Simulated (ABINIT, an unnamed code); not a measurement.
AlGa3N4 (P-43m), treated twice.

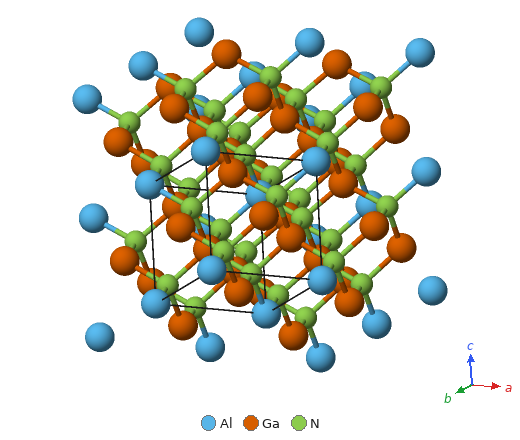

The structure (aluminium blue, gallium orange, nitrogen green). Bonds to atoms that aren't drawn are left out. 2×2×2 cells are drawn. Some periodic images of atoms are drawn too.

```xyz
8
Lattice="4.4717 0.0000 0.0000 0.0000 4.4717 0.0000 0.0000 0.0000 4.4717" Properties=species:S:1:pos:R:3 pbc="T T T"
Al    0.0000    0.0000    0.0000
Ga    2.2358    2.2358    0.0000
Ga    2.2358    0.0000    2.2358
Ga    0.0000    2.2358    2.2358
N     3.3793    3.3793    1.0924
N     3.3793    1.0924    3.3793
N     1.0924    3.3793    3.3793
N     1.0924    1.0924    1.0924
```

The cell and positions are those that the Materials Project relaxed with its own functionals (PBE, PBE+U or r2SCAN), kept fixed.

The first (ABINIT, G0W0 on PBEsol, norm-conserving files, 2×2×2 mesh, 102 bands, screening to 114.3 eV, Godby-Needs plasmon pole) moved the gap on the mesh from 2.30 eV to 3.24 eV.

What gap does the second give (ABINIT, G0W0 on PBEsol, norm-conserving files, 2×2×2 mesh, 188 bands, screening to 176.9 eV, Godby-Needs plasmon pole)?

3.23 eV, that is −0.01 eV from the first. More bands and a higher cutoff deepen the correlation part, unequally for the two edges.

In the G0W0 run levels were corrected at 1 k point alone, so a gap called «on the mesh» is the least over those, and an edge elsewhere would be missed.

The 2×2×2 mesh is coarse for this cell, which bears on the long-range parts of exchange and screening.

Measured cost of this study's runs, whether or not they are used above (ABINIT, PBEsol, AlGa3N4, 8 atoms, cutoff 45 Ha), all on 4 MPI ranks of Intel Xeon Platinum 8259CL at 2.50GHz (Skylake/Cascade Lake), shared host:

| run | k-mesh | bands | screening cutoff | frequencies | wall time |
| --- | --- | --- | --- | --- | --- |
| SCF | 6×6×6 | – | – | – | 4.5 min |
| states at fixed density | 2×2×2 | 206 | – | – | 3.2 min |
| screening | 2×2×2 | 102 | 4.2 Ha | plasmon pole | 57 s |
| G0W0 self-energy | 2×2×2 | 102 | 4.2 Ha | plasmon pole | 14 s |
| screening | 2×2×2 | 188 | 6.5 Ha | plasmon pole | 2.4 min |
| G0W0 self-energy | 2×2×2 | 188 | 6.5 Ha | plasmon pole | 33 s |

Each time is that of one step. Some steps read the files of earlier runs, which need not all be listed here.

[Paths, hosts, dates, memory and timing lines, banners, echoed tables and standing remarks are left out of the program output.]

[Logs are printed without paths, hosts, clocks, repeated set-up lines and the standing remarks that a program may print on its own settings, such as how far it seeks lower states.]

[Runs of the session that timed out or met a known fault of the program may be left out.]

[Hosts, paths, dates, database ids (printed as entryN), source tags and the programs' standing remarks are cut or masked in the printed files.]

[G0W0 gaps are taken among the corrected bands and points alone; a level outside them can change the order at an edge.]

[Where the unnamed code stands beside ABINIT at settings called matched, ABINIT's density can come from a denser mesh and the files from another edition; pairs whose starting gaps differed by over 0.03 eV were left out, so agreement reads better than it is.]
